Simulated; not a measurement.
# C₂H₆MgO: single points with varied inputs

How do the results and run time of C₂H₆MgO respond when the settings are drawn wide?

The runs use an electronic-structure code, Gaussian basis; the settings change from run to run.

### Step 1. The molecule

The structure was relaxed beforehand with PBE0-D4 in a triple-zeta def2 set.

SMILES `C[CH2][Mg][OH]`, 10 atoms, charge 0, spin multiplicity 1.

Atoms are counted from 1 here; the program's logs count them from 0.

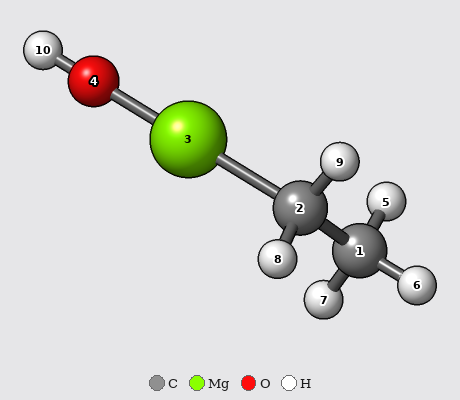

The structure; carbon grey, magnesium green, oxygen red, hydrogen white; atoms are numbered from 1 in the order of the file.

### Step 2. SPW92/STO-3G

File in.yaml:

```yaml
crystal:
  periodic: [false, false, false]
  atoms:
    - {symbol: C, position_ang: [-1.341931, 0.759491, 0.368696]}
    - {symbol: C, position_ang: [-0.414154, -0.428873, 0.629760]}
    - {symbol: Mg, position_ang: [1.323741, -0.531227, -0.528176]}
    - {symbol: O, position_ang: [2.792805, -0.623660, -1.501904]}
    - {symbol: H, position_ang: [-1.703383, 0.779978, -0.663944]}
    - {symbol: H, position_ang: [-2.230263, 0.745749, 1.011793]}
    - {symbol: H, position_ang: [-0.842974, 1.717349, 0.544656]}
    - {symbol: H, position_ang: [-0.112730, -0.437160, 1.684644]}
    - {symbol: H, position_ang: [-0.965660, -1.366436, 0.486511]}
    - {symbol: H, position_ang: [3.577852, -0.666512, -2.029138]}
basis:
  gaussian: {orbitals: STO-3G}
hamiltonian: {xc: {name: SPW92}}
```

The run is started by

```bash
dft run in.yaml --threads 4 --pin off --events-out ev --progress --plain --max-ram 10444MiB
```

Output:

```text
Functional definition: SPW92
  name "SPW92"
  cite "Dirac, Proc. Camb. Phil. Soc. 26, 376 (1930) doi:10.1017/S0305004100016108"
  cite "Slater, Phys. Rev. 81, 385 (1951) doi:10.1103/PhysRev.81.385"
  cite "Perdew & Wang, Phys. Rev. B 45, 13244 (1992) doi:10.1103/PhysRevB.45.13244"
  exchange = slater_x
  correlation = pw_c
377 factors; integrals over basis functions are off by at most 2.0e-4 eV
mean field evaluation 1: about -9473.3911 eV, gradient 3.6e1 eV
mean field evaluation 2: about -9422.6929 eV, gradient 1.6e2 eV
mean field evaluation 4: about -9477.3565 eV, gradient 8.9e0 eV
mean field evaluation 8: about -9477.5032 eV, gradient 8.0e-2 eV
mean field -9477.50321793 eV, -348.2918191766 hartree, gradient 7.2e-5 eV, S^2 0.000000; 0 other end points of the search recorded, 0 dependent functions left out
reference -9477.50324232 eV, -348.2918200727 hartree; 19, 19 occupied and 11, 11 virtual orbitals, 377 factors
Total energy: -9477.50324232 eV, -348.2918200727 hartree
```

Wall time 0.25 s (4 threads of Arm Neoverse V1, shared host).

### Step 3. wB97X-V/def2-mTZVPP

Edit in.yaml of step 2 so:

```diff
@@ -14,3 +14,3 @@
 basis:
-  gaussian: {orbitals: STO-3G}
-hamiltonian: {xc: {name: SPW92}}
+  gaussian: {orbitals: def2-mTZVPP}
+hamiltonian: {xc: {name: wB97X-V}}
```

Same command.

Output, cut to the lines that bear on the results:

```text
Functional definition: wB97X-V
  name "wB97X-V"
  cite "Mardirossian & Head-Gordon, Phys. Chem. Chem. Phys. 16, 9904 (2014) doi:10.1039/C3CP54374A"
  cite "Becke, J. Chem. Phys. 107, 8554 (1997) doi:10.1063/1.475007"
  cite "Vydrov & Van Voorhis, J. Chem. Phys. 133, 244103 (2010) doi:10.1063/1.3521275"
[...]
      + integral(e_c_pw_opposite_spin*poly(b97_u_opposite, cos0, cos1)) + vv10(b, c)
1052 factors; their error is unknown
256 factors; integrals over basis functions are off by at most 1.8e-5 eV
[...]
mean field -9663.19683018 eV, -355.1159335591 hartree, gradient 1.9e-5 eV, S^2 0.000000; 0 other end points of the search recorded, 0 dependent functions left out
reference -9663.19682795 eV, -355.1159334770 hartree; 19, 19 occupied and 87, 87 virtual orbitals, 1052 factors
Total energy: -9663.19682795 eV, -355.1159334770 hartree
```

Wall time 3 s (4 threads of Arm Neoverse V1, shared host).

### Step 4. PBE0-DH/aug-cc-pVDZ

Set apart from the defaults: finite nuclei.

Edit in.yaml of step 3 so:

```diff
@@ -14,3 +14,3 @@
 basis:
-  gaussian: {orbitals: def2-mTZVPP}
-hamiltonian: {xc: {name: wB97X-V}}
+  gaussian: {orbitals: aug-cc-pVDZ, nuclear_model: gaussian}
+hamiltonian: {xc: {name: PBE0-DH}}
```

The command is unchanged.

Output, cut to the lines that bear on the results:

```text
Functional definition: PBE0-DH
  name "PBE0-DH"
  cite "Brémond & Adamo, J. Chem. Phys. 135, 024106 (2011) doi:10.1063/1.3604569"
  cite "Perdew, Burke & Ernzerhof, Phys. Rev. Lett. 77, 3865 (1996) doi:10.1103/PhysRevLett.77.3865"
[...]
1460 factors; integrals over basis functions are off by at most 9.6e-4 eV
[...]
mean field -9653.73785999 eV, -354.7683228162 hartree, gradient 9.3e-6 eV, S^2 0.000000; 0 other end points of the search recorded, 0 dependent functions left out
4 core orbitals not correlated: weight in the atoms' cores, before any rotation towards them, 1.000 or more for the frozen orbitals, at most 0.000 for the correlated occupied ones
reference -9653.73789587 eV, -354.7683241347 hartree; 15, 15 occupied and 131, 131 virtual orbitals, 1460 factors
second order -18.75568146 eV of doubles, -0.00000000 eV of singles
Total energy: -9656.08235606 eV, -354.8544814573 hartree
```

Wall time 2.7 s (4 threads of Arm Neoverse V1, shared host).

### Step 5. revPBE0/def2-TZVP

Set apart from the defaults: charge +1, multiplicity 2, D4 dispersion.

Edit in.yaml of step 4 so:

```diff
@@ -14,3 +14,6 @@
 basis:
-  gaussian: {orbitals: aug-cc-pVDZ, nuclear_model: gaussian}
-hamiltonian: {xc: {name: PBE0-DH}}
+  gaussian: {orbitals: def2-TZVP}
+total_charge: 1
+magnetization: {spin_polarized: true, initial_magnetization: 1}
+hamiltonian: {xc: {name: revPBE0}, dispersion: d4}
+output: {forces: true}
```

Launched as before.

Output, cut to the lines that bear on the results:

```text
Functional definition: revPBE0
  name "revPBE0"
  cite "Zhang & Yang, Phys. Rev. Lett. 80, 890 (1998) doi:10.1103/PhysRevLett.80.890"
  cite "Adamo & Barone, J. Chem. Phys. 110, 6158 (1999) doi:10.1063/1.478522"
  cite "Perdew, Burke & Ernzerhof, Phys. Rev. Lett. 77, 3865 (1996) doi:10.1103/PhysRevLett.77.3865"
[...]
1063 factors; their error is unknown
[...]
mean field -9653.98905139 eV, -354.7775539298 hartree, gradient 3.7e-8 eV, S^2 0.753846; 6 other end points of the search recorded, 0 dependent functions left out
[...]
reference -9653.98909502 eV, -354.7775555330 hartree; 19, 18 occupied and 142, 143 virtual orbitals, 1063 factors
Total energy: -9654.24903346 eV, -354.7871080948 hartree
Atom 0 at    -1.341931     0.759491     0.368696 Å, force     1.839975     0.052926    -1.351949 eV/Å
Atom 1 at    -0.414154    -0.428873     0.629760 Å, force    -4.388531     0.848139     2.462613 eV/Å
Atom 2 at     1.323741    -0.531227    -0.528176 Å, force     2.050467    -0.177590    -1.326238 eV/Å
Atom 3 at     2.792805    -0.623660    -1.501904 Å, force    -1.112267     0.055483     0.773251 eV/Å
Atom 4 at    -1.703383     0.779978    -0.663944 Å, force    -0.215086    -0.123020     0.049533 eV/Å
Atom 5 at    -2.230263     0.745749     1.011793 Å, force    -0.049743    -0.420310     0.361410 eV/Å
Atom 6 at    -0.842974     1.717349     0.544656 Å, force    -0.080225     0.023305     0.238262 eV/Å
Atom 7 at    -0.112730    -0.437160     1.684644 Å, force     1.184451     0.152827    -0.177845 eV/Å
Atom 8 at    -0.965660    -1.366436     0.486511 Å, force     0.653620    -0.422090    -0.920197 eV/Å
Atom 9 at     3.577852    -0.666512    -2.029138 Å, force     0.117338     0.010329    -0.108839 eV/Å
Dipole moment:    -0.790899    -0.012808     0.574026 e Å
```

Wall time 13 s (4 threads of Arm Neoverse V1, shared host); peak memory 0.55 GiB.

Largest force 5.103 eV/Å, ⟨S²⟩ 0.754.

### Step 6. PBE/cc-pVTZ-DK

This run has D3(BJ) with three-body dispersion, the search for lower states set to off.

Edit in.yaml of step 5 so:

```diff
@@ -14,6 +14,5 @@
 basis:
-  gaussian: {orbitals: def2-TZVP}
-total_charge: 1
-magnetization: {spin_polarized: true, initial_magnetization: 1}
-hamiltonian: {xc: {name: revPBE0}, dispersion: d4}
+  gaussian: {orbitals: cc-pVTZ-DK}
+hamiltonian: {xc: {name: PBE}, dispersion: d3bjatm}
+scf: {lower_state_search: off}
 output: {forces: true}
```

Launched as before.

Output, cut to the lines that bear on the results:

```text
Functional definition: PBE
  name "PBE"
  cite "Perdew, Burke & Ernzerhof, Phys. Rev. Lett. 77, 3865 (1996) doi:10.1103/PhysRevLett.77.3865"
  parent pbe
[...]
1127 factors; their error is unknown
[...]
mean field -9667.92155910 eV, -355.2895641442 hartree, gradient 4.1e-6 eV, S^2 0.000000; 0 other end points of the search recorded, 0 dependent functions left out
[...]
reference -9667.92162546 eV, -355.2895665831 hartree; 19, 19 occupied and 189, 189 virtual orbitals, 1127 factors
Total energy: -9668.07502003 eV, -355.2952037293 hartree
Relativity: scalar
Atom 0 at    -1.341931     0.759491     0.368696 Å, force     0.023767     0.016681    -0.030711 eV/Å
Atom 1 at    -0.414154    -0.428873     0.629760 Å, force     0.033537    -0.015197    -0.011145 eV/Å
Atom 2 at     1.323741    -0.531227    -0.528176 Å, force    -0.156645     0.005760     0.106931 eV/Å
Atom 3 at     2.792805    -0.623660    -1.501904 Å, force    -0.192338     0.006931     0.132872 eV/Å
Atom 4 at    -1.703383     0.779978    -0.663944 Å, force    -0.067308     0.010042    -0.191810 eV/Å
Atom 5 at    -2.230263     0.745749     1.011793 Å, force    -0.176584    -0.003475     0.128299 eV/Å
Atom 6 at    -0.842974     1.717349     0.544656 Å, force     0.089743     0.180386     0.028232 eV/Å
Atom 7 at    -0.112730    -0.437160     1.684644 Å, force     0.075000    -0.009011     0.177375 eV/Å
Atom 8 at    -0.965660    -1.366436     0.486511 Å, force    -0.076626    -0.173286    -0.034970 eV/Å
Atom 9 at     3.577852    -0.666512    -2.029138 Å, force     0.447453    -0.018831    -0.305073 eV/Å
Dipole moment:     0.021853    -0.019631    -0.000981 e Å
Checks for a lower state left out: stability, starts, cluster_reference, orbital_swaps, neighbouring_geometries, increment
```

Run time: 1.4 s. Hardware: 4 threads of Arm Neoverse V1, shared host.

Largest force 0.542 eV/Å, dipole 0.14 D.

### Step 7. PBE/6-31G

Set apart from the defaults: D4 dispersion.

Edit in.yaml of step 6 so:

```diff
@@ -14,5 +14,4 @@
 basis:
-  gaussian: {orbitals: cc-pVTZ-DK}
-hamiltonian: {xc: {name: PBE}, dispersion: d3bjatm}
-scf: {lower_state_search: off}
+  gaussian: {orbitals: 6-31G}
+hamiltonian: {xc: {name: PBE}, dispersion: d4}
 output: {forces: true}
```

The command is unchanged.

Output, cut to the lines that bear on the results:

```text
Functional definition: PBE
  name "PBE"
  cite "Perdew, Burke & Ernzerhof, Phys. Rev. Lett. 77, 3865 (1996) doi:10.1103/PhysRevLett.77.3865"
  parent pbe
[...]
655 factors; integrals over basis functions are off by at most 2.7e-4 eV
[...]
mean field -9653.79573485 eV, -354.7704496778 hartree, gradient 1.5e-5 eV, S^2 0.000000; 0 other end points of the search recorded, 0 dependent functions left out
[...]
reference -9653.79578603 eV, -354.7704515590 hartree; 19, 19 occupied and 33, 33 virtual orbitals, 655 factors
Total energy: -9653.92738920 eV, -354.7752878860 hartree
Atom 0 at    -1.341931     0.759491     0.368696 Å, force     0.049383     0.107078    -0.119094 eV/Å
Atom 1 at    -0.414154    -0.428873     0.629760 Å, force     0.086864    -0.049347    -0.022662 eV/Å
Atom 2 at     1.323741    -0.531227    -0.528176 Å, force    -0.035778     0.015179     0.014196 eV/Å
Atom 3 at     2.792805    -0.623660    -1.501904 Å, force    -0.590311     0.035288     0.393334 eV/Å
Atom 4 at    -1.703383     0.779978    -0.663944 Å, force    -0.128972    -0.010251    -0.368461 eV/Å
Atom 5 at    -2.230263     0.745749     1.011793 Å, force    -0.321741    -0.035029     0.256108 eV/Å
Atom 6 at    -0.842974     1.717349     0.544656 Å, force     0.187673     0.333917     0.075729 eV/Å
Atom 7 at    -0.112730    -0.437160     1.684644 Å, force     0.177577     0.010880     0.382869 eV/Å
Atom 8 at    -0.965660    -1.366436     0.486511 Å, force    -0.172596    -0.369622    -0.108301 eV/Å
Atom 9 at     3.577852    -0.666512    -2.029138 Å, force     0.747902    -0.038093    -0.503718 eV/Å
Dipole moment:     0.050323    -0.014963    -0.025093 e Å
```

It took 0.65 s on 4 threads of Arm Neoverse V1, shared host.

Largest force 0.903 eV/Å, dipole 0.28 D.

### Step 8. r2SCAN50/def2-SVP

Options: a grid of angular degree 23.

Edit in.yaml of step 7 so:

```diff
@@ -14,4 +14,3 @@
 basis:
-  gaussian: {orbitals: 6-31G}
-hamiltonian: {xc: {name: PBE}, dispersion: d4}
-output: {forces: true}
+  gaussian: {orbitals: def2-SVP, final_grid: {core_spheres: 8, valence_spheres: 7, degree: 23}}
+hamiltonian: {xc: {name: r2SCAN50}}
```

The command is unchanged.

Output, cut to the lines that bear on the results:

```text
Functional definition: r2SCAN50
  name "r2SCAN50"
  cite "Bursch, Neugebauer, Ehlert & Grimme, J. Chem. Phys. 156, 134105 (2022) doi:10.1063/5.0086040"
  cite "Furness, Kaplan, Ning, Perdew & Sun, J. Phys. Chem. Lett. 11, 8208 (2020) doi:10.1021/acs.jpclett.0c02405"
  cite "Furness, Kaplan, Ning, Perdew & Sun, J. Phys. Chem. Lett. 11, 9248 (2020) doi:10.1021/acs.jpclett.0c03077"
  parent r2scan
[...]
1038 factors; their error is unknown
[...]
mean field -9654.75587430 eV, -354.8057341521 hartree, gradient 4.7e-6 eV, S^2 0.000000; 0 other end points of the search recorded, 0 dependent functions left out
reference -9654.75588412 eV, -354.8057345128 hartree; 19, 19 occupied and 71, 71 virtual orbitals, 1038 factors
Total energy: -9654.75588412 eV, -354.8057345128 hartree
```

Run time: 0.9 s. Hardware: 4 threads of Arm Neoverse V1, shared host.

### Step 9. wPBEh/pcseg-2

This run has charge +1, multiplicity 2.

Edit in.yaml of step 8 so:

```diff
@@ -14,3 +14,6 @@
 basis:
-  gaussian: {orbitals: def2-SVP, final_grid: {core_spheres: 8, valence_spheres: 7, degree: 23}}
-hamiltonian: {xc: {name: r2SCAN50}}
+  gaussian: {orbitals: pcseg-2}
+total_charge: 1
+magnetization: {spin_polarized: true, initial_magnetization: 1}
+hamiltonian: {xc: {name: wPBEh}}
+output: {forces: true}
```

The command is unchanged.

Output, cut to the lines that bear on the results:

```text
Functional definition: wPBEh
  name "wPBEh"
  cite "Heyd, Scuseria & Ernzerhof, J. Chem. Phys. 118, 8207 (2003) doi:10.1063/1.1564060"
  cite "Krukau, Vydrov, Izmaylov & Scuseria, J. Chem. Phys. 125, 224106 (2006) doi:10.1063/1.2404663"
  cite "Heyd & Scuseria, J. Chem. Phys. 120, 7274 (2004) doi:10.1063/1.1668634"
  cite "Ernzerhof & Perdew, J. Chem. Phys. 109, 3313 (1998) doi:10.1063/1.476928"
  cite "Perdew, Burke & Ernzerhof, Phys. Rev. Lett. 77, 3865 (1996) doi:10.1103/PhysRevLett.77.3865"
  parent pbe
[...]
1003 factors; their error is unknown
89 factors; integrals over basis functions are off by at most 1.2e-6 eV
[...]
mean field -9650.20842967 eV, -354.6386186440 hartree, gradient 3.5e-9 eV, S^2 0.755615; 6 other end points of the search recorded, 0 dependent functions left out
[...]
Atom 0 at    -1.341931     0.759491     0.368696 Å, force     1.849158    -0.044542    -1.282423 eV/Å
Atom 1 at    -0.414154    -0.428873     0.629760 Å, force    -4.200394     0.896831     2.275402 eV/Å
Atom 2 at     1.323741    -0.531227    -0.528176 Å, force     1.710372    -0.131411    -1.132665 eV/Å
Atom 3 at     2.792805    -0.623660    -1.501904 Å, force    -0.805093    -0.104926     0.751739 eV/Å
Atom 4 at    -1.703383     0.779978    -0.663944 Å, force    -0.204052    -0.121878     0.111235 eV/Å
Atom 5 at    -2.230263     0.745749     1.011793 Å, force    -0.030172    -0.382232     0.318153 eV/Å
Atom 6 at    -0.842974     1.717349     0.544656 Å, force    -0.116697    -0.026870     0.232685 eV/Å
Atom 7 at    -0.112730    -0.437160     1.684644 Å, force     1.116789     0.157439    -0.212403 eV/Å
Atom 8 at    -0.965660    -1.366436     0.486511 Å, force     0.636591    -0.354614    -0.875496 eV/Å
Atom 9 at     3.577852    -0.666512    -2.029138 Å, force     0.043498     0.112205    -0.186226 eV/Å
Dipole moment:    -0.676989    -0.033656     0.514467 e Å
```

Run time: 31 s. Hardware: 4 threads of Arm Neoverse V1, shared host; peak memory 0.64 GiB.

Largest force 4.861 eV/Å, ⟨S²⟩ 0.756.

### Step 10. The runs in one table

```csv
level,charge,multiplicity,geometry,functions,energy (eV),time
SPW92/STO-3G,0,1,relaxed,30,-9477.503,0.25 s
wB97X-V/def2-mTZVPP,0,1,relaxed,106,-9663.197,3 s
PBE0-DH/aug-cc-pVDZ,0,1,relaxed,150,-9656.082,2.7 s
revPBE0/def2-TZVP,1,2,relaxed,161,-9654.249,13 s
PBE/cc-pVTZ-DK,0,1,relaxed,208,-9668.075,1.4 s
PBE/6-31G,0,1,relaxed,52,-9653.927,0.65 s
r2SCAN50/def2-SVP,0,1,relaxed,90,-9654.756,0.9 s
wPBEh/pcseg-2,1,2,relaxed,193,-9650.208,31 s
```

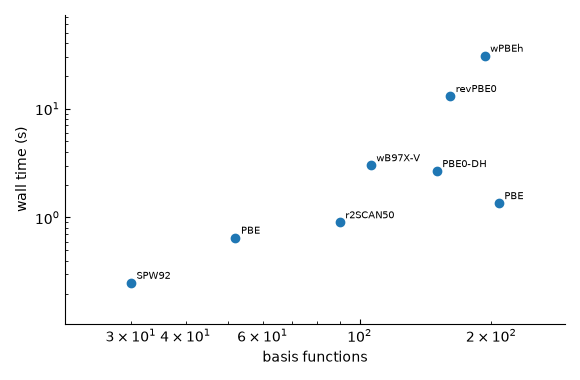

Wall time against the number of basis functions (shared host).

### Step 11. Outcome

| quantity | value |
| --- | --- |
| runs | 8 |
| quickest | SPW92/STO-3G, 0.25 s |
| slowest | wPBEh/pcseg-2, 31 s |
| spread of total energies, same state and geometry | 190.6 eV |
| dipole, same state and geometry | 0.14 to 0.28 D |

**Reading.** wPBEh/pcseg-2 took 122 times as long as SPW92/STO-3G. The jobs differ in tasks and options as well as level. The totals spread over 191 eV; they can't be compared across methods or bases. Some of these runs are scalar-relativistic and others not, which shifts the totals of all-electron atoms past neon by eV; core potentials, where a basis has them, take the core out of the total altogether. At the PBE0-D4/def2-TZVP geometry and in the same state, runs without warnings or point charges leave forces up to 0.90 eV/Å (PBE/6-31G).
